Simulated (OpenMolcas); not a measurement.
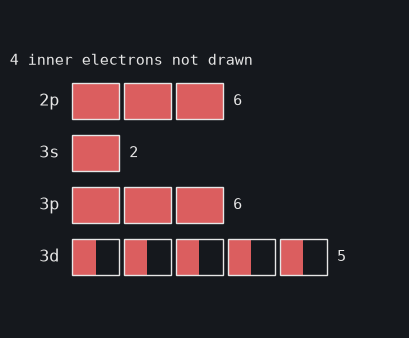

**Figure 1.** The outer shells of the leading configuration of the lowest level: a box for each of the 2l + 1 orbitals, shaded by the share of the shell that is filled, with the electron count at the right.

Multiconfigurational calculation for Co⁴⁺

- system: Co⁴⁺, among 6 point charges of −2 e at 2.07 Å, octahedron (Oh), whose field is part of the energies.
- method: state-averaged SS-CASPT2, IPEA shift 0.25, imaginary shift 0.1 hartree, closed shells 3s 3p correlated, active space 5 electrons in the shell 3d, basis ANO-RCC-VDZP, DKH2 scalar Hamiltonian, spin-orbit coupling by RASSI with atomic mean-field integrals (OpenMolcas)

**The input**
```
&GATEWAY
Coord
1

Co 0.0 0.0 0.0
Basis=ANO-RCC-VDZP
Group=XYZ
NoMove
AngMom=0.0 0.0 0.0
AMFI
XField
3 Angstrom 0
2.070000 0.000000 0.000000 -2.000000
0.000000 2.070000 0.000000 -2.000000
0.000000 0.000000 2.070000 -2.000000
&SEWARD
&RASSCF
FileOrb=start.orb
Symmetry=1
Spin=6
nActEl=5 0 0
Inactive=3 6
Ras2=5 0
CIRoot=1 1 1
SDav=1
CIMx=300
Iter=120 100
PrWF=0.3
OrbListing=Nothing
MaxOrb=0
>>> COPY $Project.JobIph JOB001
&RASSCF
FileOrb=start.orb
Symmetry=1
Spin=4
nActEl=5 0 0
Inactive=3 6
Ras2=5 0
CIRoot=24 24 1
SDav=24
CIMx=300
Iter=120 100
PrWF=0.3
OrbListing=Nothing
MaxOrb=0
>>> COPY $Project.JobIph JOB002
&RASSCF
FileOrb=start.orb
Symmetry=1
Spin=2
nActEl=5 0 0
Inactive=3 6
Ras2=5 0
CIRoot=75 75 1
SDav=75
CIMx=300
Iter=120 100
PrWF=0.3
OrbListing=Nothing
MaxOrb=0
>>> COPY $Project.JobIph JOB003
&RASSI
NrOfJobIphs=3 1 24 75
1
1 2 3 4 5 6 7 8 9 10 11 12 13 14 15 16 17 18 19 20 21 22 23 24
1 2 3 4 5 6 7 8 9 10 11 12 13 14 15 16 17 18 19 20 21 22 23 24 25 26 27
28 29 30 31 32 33 34 35 36 37 38 39 40 41 42 43 44 45 46 47 48 49 50 51
52 53 54 55 56 57 58 59 60 61 62 63 64 65 66 67 68 69 70 71 72 73 74 75
IphNames
JOB001
JOB002
JOB003
EJob
SpinOrbit
DIPRint=1.0
SOCoupling=1000.0
Subsets=2
Property=9
'ANGMOM' 1 'ANGMOM' 2 'ANGMOM' 3 'MLTPL  1' 1 'MLTPL  1' 2 'MLTPL  1' 3
'AMFI' 1 'AMFI' 2 'AMFI' 3
SOProperty=3
'ANGMOM' 1 'ANGMOM' 2 'ANGMOM' 3
>>> COPY JOB001 $Project.JobIph
&CASPT2
Multistate=1 1
Frozen=2 3
IPEA=0.25
Imaginary=0.1
MaxIter=60
WThr=0.0 0.3 0.05
PrWF=0.5
NoMix
>>> COPY JOB002 $Project.JobIph
&CASPT2
Multistate=24 1 2 3 4 5 6 7 8 9 10 11 12 13 14 15 16 17 18 19 20 21 22
23 24
NoMult
Frozen=2 3
IPEA=0.25
Imaginary=0.1
MaxIter=60
WThr=0.0 0.3 0.05
PrWF=0.5
NoMix
>>> COPY JOB003 $Project.JobIph
&CASPT2
Multistate=75 1 2 3 4 5 6 7 8 9 10 11 12 13 14 15 16 17 18 19 20 21 22
23 24 25 26 27 28 29 30 31 32 33 34 35 36 37 38 39 40 41 42 43 44 45 46
47 48 49 50 51 52 53 54 55 56 57 58 59 60 61 62 63 64 65 66 67 68 69 70
71 72 73 74 75
NoMult
Frozen=2 3
IPEA=0.25
Imaginary=0.1
MaxIter=60
WThr=0.0 0.3 0.05
PrWF=0.5
NoMix
```

The file start.orb holds starting orbitals from an earlier step. A driver script formed the levels outside the program, from RASSI's spin-orbit matrix and the CASPT2 energies (for multi-state variants, the effective Hamiltonian), averaged over the components of each term or state. The log and the time are those of the CASPT2 step.

**The program's output (extracts)**
```
--- CASPT2 ---
Orbital specifications:
      -----------------------

      Symmetry species                           1   2
                                                ag  au
      Frozen orbitals                            2   3
      Inactive orbitals                          1   3
      Active orbitals                            5   0
      Secondary orbitals                         7  13
      Deleted orbitals                           0   0
      Number of basis functions                 15  19
Type of calculation                        SS-CASPT2
      Fock operator                              state-specific
      IPEA shift                                 0.25
      Real shift                                 0.00
      Imaginary shift                            0.10
      The input orbitals will be transformed to quasi-canonical
Reference energy:       -1400.3068519030
      E2 (Non-variational):      -0.2482920531
      Shift correction:          -0.0000458560
      E2 (Variational):          -0.2483379091
      Total energy:           -1400.5551898121
      Residual norm:              0.0000004660
      Reference weight:           0.96896
      Contributions to the CASPT2 correlation energy
      Active & Virtual Only:         -0.0451303352
      One Inactive Excited:          -0.1311689518
      Two Inactive Excited:          -0.0719927661
::    CASPT2 Root  1     Total energy:  -1400.55518981
--- CASPT2 ---
Orbital specifications:
      -----------------------

      Symmetry species                           1   2
                                                ag  au
      Frozen orbitals                            2   3
      Inactive orbitals                          1   3
      Active orbitals                            5   0
      Secondary orbitals                         7  13
      Deleted orbitals                           0   0
      Number of basis functions                 15  19
Type of calculation                        SS-CASPT2
      Fock operator                              state-specific
      IPEA shift                                 0.25
      Real shift                                 0.00
      Imaginary shift                            0.10
      The input orbitals will be transformed to quasi-canonical
Reference energy:       -1400.1159079974
      E2 (Non-variational):      -0.2587963532
      Shift correction:          -0.0000520760
      E2 (Variational):          -0.2588484292
      Total energy:           -1400.3747564266
      Residual norm:              0.0000002322
      Reference weight:           0.96691
      Contributions to the CASPT2 correlation energy
      Active & Virtual Only:         -0.0481037958
      One Inactive Excited:          -0.1389823509
      Two Inactive Excited:          -0.0717102065
Reference energy:       -1400.1159079974
      E2 (Non-variational):      -0.2587015988
      Shift correction:          -0.0000520885
      E2 (Variational):          -0.2587536873
      Total energy:           -1400.3746616847
      Residual norm:              0.0000002848
      Reference weight:           0.96693
      Contributions to the CASPT2 correlation energy
      Active & Virtual Only:         -0.0480825666
      One Inactive Excited:          -0.1389202410
      Two Inactive Excited:          -0.0716987912
::    CASPT2 Root  1     Total energy:  -1400.37475643
::    CASPT2 Root  2     Total energy:  -1400.37466168
::    CASPT2 Root  3     Total energy:  -1400.37463806
::    CASPT2 Root  4     Total energy:  -1400.37311030
::    CASPT2 Root  5     Total energy:  -1400.37310546
::    CASPT2 Root  6     Total energy:  -1400.37314893
::    CASPT2 Root  7     Total energy:  -1400.37245401
::    CASPT2 Root  8     Total energy:  -1400.37245918
::    CASPT2 Root  9     Total energy:  -1400.37189766
::    CASPT2 Root 10     Total energy:  -1400.35146412
::    CASPT2 Root 11     Total energy:  -1400.35191582
::    CASPT2 Root 12     Total energy:  -1400.35191834
::    CASPT2 Root 13     Total energy:  -1400.33744152
::    CASPT2 Root 14     Total energy:  -1400.33742557
::    CASPT2 Root 15     Total energy:  -1400.33743400
::    CASPT2 Root 16     Total energy:  -1400.33641219
::    CASPT2 Root 17     Total energy:  -1400.33639868
::    CASPT2 Root 18     Total energy:  -1400.25855859
::    CASPT2 Root 19     Total energy:  -1400.25830499
::    CASPT2 Root 20     Total energy:  -1400.25872194
::    CASPT2 Root 21     Total energy:  -1400.25597874
::    CASPT2 Root 22     Total energy:  -1400.25634448
::    CASPT2 Root 23     Total energy:  -1400.25595181
::    CASPT2 Root 24     Total energy:  -1400.25605322
--- CASPT2 ---
Orbital specifications:
      -----------------------

      Symmetry species                           1   2
                                                ag  au
      Frozen orbitals                            2   3
      Inactive orbitals                          1   3
      Active orbitals                            5   0
      Secondary orbitals                         7  13
      Deleted orbitals                           0   0
      Number of basis functions                 15  19
Type of calculation                        SS-CASPT2
      Fock operator                              state-specific
      IPEA shift                                 0.25
      Real shift                                 0.00
      Imaginary shift                            0.10
      The input orbitals will be transformed to quasi-canonical
Reference energy:       -1400.0343070846
      E2 (Non-variational):      -0.2560568666
      Shift correction:          -0.0000506025
      E2 (Variational):          -0.2561074691
      Total energy:           -1400.2904145537
      Residual norm:              0.0000001036
      Reference weight:           0.96756
      Contributions to the CASPT2 correlation energy
      Active & Virtual Only:         -0.0450614770
      One Inactive Excited:          -0.1473236028
      Two Inactive Excited:          -0.0636717868
Reference energy:       -1400.0343070846
      E2 (Non-variational):      -0.2561444571
      Shift correction:          -0.0000506666
      E2 (Variational):          -0.2561951238
      Total energy:           -1400.2905022084
      Residual norm:              0.0000001029
      Reference weight:           0.96754
      Contributions to the CASPT2 correlation energy
      Active & Virtual Only:         -0.0450856913
      One Inactive Excited:          -0.1473574281
      Two Inactive Excited:          -0.0637013377
::    CASPT2 Root  1     Total energy:  -1400.29041455
::    CASPT2 Root  2     Total energy:  -1400.29050221
::    CASPT2 Root  3     Total energy:  -1400.29038412
::    CASPT2 Root  4     Total energy:  -1400.29010176
::    CASPT2 Root  5     Total energy:  -1400.28969852
::    CASPT2 Root  6     Total energy:  -1400.28965811
::    CASPT2 Root  7     Total energy:  -1400.28945817
::    CASPT2 Root  8     Total energy:  -1400.29077248
::    CASPT2 Root  9     Total energy:  -1400.29013039
::    CASPT2 Root 10     Total energy:  -1400.29016157
::    CASPT2 Root 11     Total energy:  -1400.28885638
::    CASPT2 Root 12     Total energy:  -1400.28887725
::    CASPT2 Root 13     Total energy:  -1400.28786568
::    CASPT2 Root 14     Total energy:  -1400.27546137
::    CASPT2 Root 15     Total energy:  -1400.27544927
::    CASPT2 Root 16     Total energy:  -1400.27536214
::    CASPT2 Root 17     Total energy:  -1400.27361677
::    CASPT2 Root 18     Total energy:  -1400.27362765
::    CASPT2 Root 19     Total energy:  -1400.26538864
::    CASPT2 Root 20     Total energy:  -1400.26539188
::    CASPT2 Root 21     Total energy:  -1400.26539089
::    CASPT2 Root 22     Total energy:  -1400.26328009
::    CASPT2 Root 23     Total energy:  -1400.26002631
::    CASPT2 Root 24     Total energy:  -1400.26001970
::    CASPT2 Root 25     Total energy:  -1400.25986579
::    CASPT2 Root 26     Total energy:  -1400.23794242
::    CASPT2 Root 27     Total energy:  -1400.23791552
::    CASPT2 Root 28     Total energy:  -1400.23795399
::    CASPT2 Root 29     Total energy:  -1400.23693879
::    CASPT2 Root 30     Total energy:  -1400.23690070
```

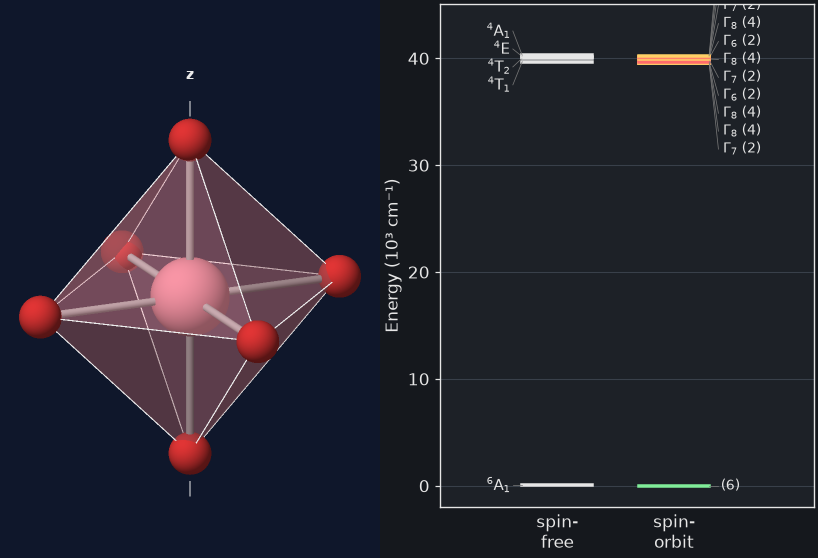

**Figure 2.** Co⁴⁺ (3d⁵) among 6 point charges of −2 e at 2.07 Å, arranged as: octahedron (Oh), with its levels. Labels give the representation in O, Td, D4 or D3 as the site allows (double group for half-integer spin) where it could be assigned and, in brackets, the degeneracy; spin-free states, where drawn, share the zero of the spin-orbit levels. The ground level is 6-fold degenerate, 100 % from states of spin multiplicity 6. The next level lies at 39,600 cm⁻¹ (Γ₇). The lowest spin-free state is ⁶A₁, from the free-ion S term.

**Summary**

```tsv
quantity	value
outcome	converged
energy of the lowest spin-free term	−1400.55519 hartree
energy of the lowest spin-orbit level	−1400.55544 hartree
CASPT2 correlation energy	−0.2483 hartree
largest spread among components of a term	140.9 cm⁻¹
lowest reference weight	0.959
hardware	1 CPU thread, shared host
wall time	3.4 s
```

**Notes**

The components of ²T2, which symmetry makes degenerate, are split by 141 cm⁻¹ in CASPT2, and those of 7 more by over 50 cm⁻¹. This is an artefact; the levels of such states rest on averages and are uncertain by about as much. Limits: point charges lack covalency, field too small at true ligand charges; small active space favours high spin, ground spin may be wrong.
